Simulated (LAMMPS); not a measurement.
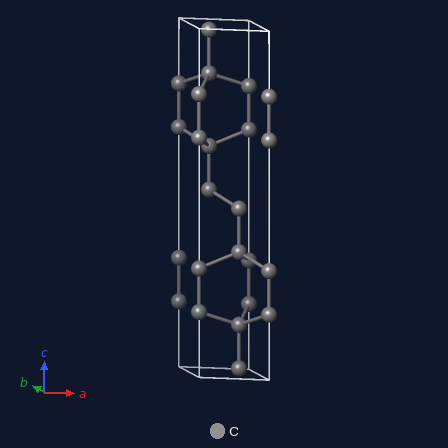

System: C, space group P6_3/mmc (No. 194). The picture shows the conventional cell.

Structure:
```yaml
crystal:
  lattice:
    - [2.52210, 0.00000, 0.00000]
    - [-1.26105, 2.18420, 0.00000]
    - [0.00000, 0.00000, 12.35570]
  atoms:
    - { symbol: C, position: [0.66667, 0.33333, 0.35417] }
    - { symbol: C, position: [0.33333, 0.66667, 0.85417] }
    - { symbol: C, position: [0.66667, 0.33333, 0.14583] }
    - { symbol: C, position: [0.33333, 0.66667, 0.64583] }
    - { symbol: C, position: [0.66667, 0.33333, 0.47917] }
    - { symbol: C, position: [0.33333, 0.66667, 0.97917] }
    - { symbol: C, position: [0.66667, 0.33333, 0.02083] }
    - { symbol: C, position: [0.33333, 0.66667, 0.52083] }
    - { symbol: C, position: [0.00000, 0.00000, 0.81250] }
    - { symbol: C, position: [0.00000, 0.00000, 0.31250] }
    - { symbol: C, position: [0.00000, 0.00000, 0.68750] }
    - { symbol: C, position: [0.00000, 0.00000, 0.18750] }
```

Computed with LAMMPS 22 Jul 2025 update 4: interatomic potential or force field; energies at scaled volumes of the given cell, shape and fractions fixed unless a setting frees them, counted from the fit's minimum, third-order Birch-Murnaghan fit.

- method: Tersoff
- potentials: SiC_1994.tersoff

Describe the result: the energy and pressure against volume. The volume takes the values 5.3317, 5.4452, 5.5586, 5.6721, 5.7855, 5.8989, 6.0124 Å³/atom.

A third-order Birch–Murnaghan fit gives V0 = 5.62 Å³/atom, B0 = 448 GPa and B′ = 4.0. The energy is 22.91 meV/atom at volume 5.3317 Å³/atom and 33.90 meV/atom at 6.0124 Å³/atom; the lowest computed point is at volume 5.6721 Å³/atom (0.61 meV/atom), in a single well. The pressure falls from 26.40 GPa at volume 5.3317 Å³/atom to −26.32 GPa at 6.0124 Å³/atom, and changes sign near 5.62 Å³/atom.

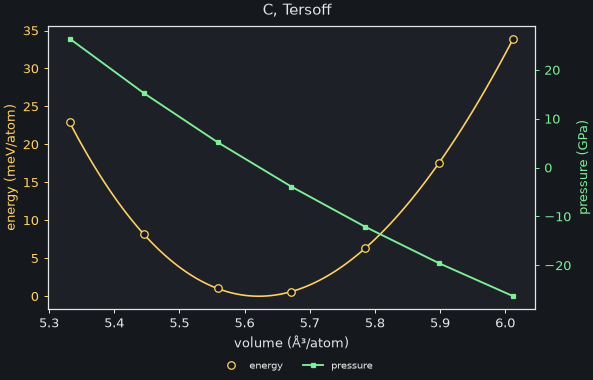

Keep in mind: shape and atomic fractions are frozen while scaling, which makes layered, chain and framework solids too stiff.

Time and hardware: the LAMMPS run behind this took 0.09 s of wall time on one thread of AMD EPYC 9R45 (Zen 5). The command was `lmp -in in.lammps -log none -nocite`. The host was shared with other jobs, which can slow a run.
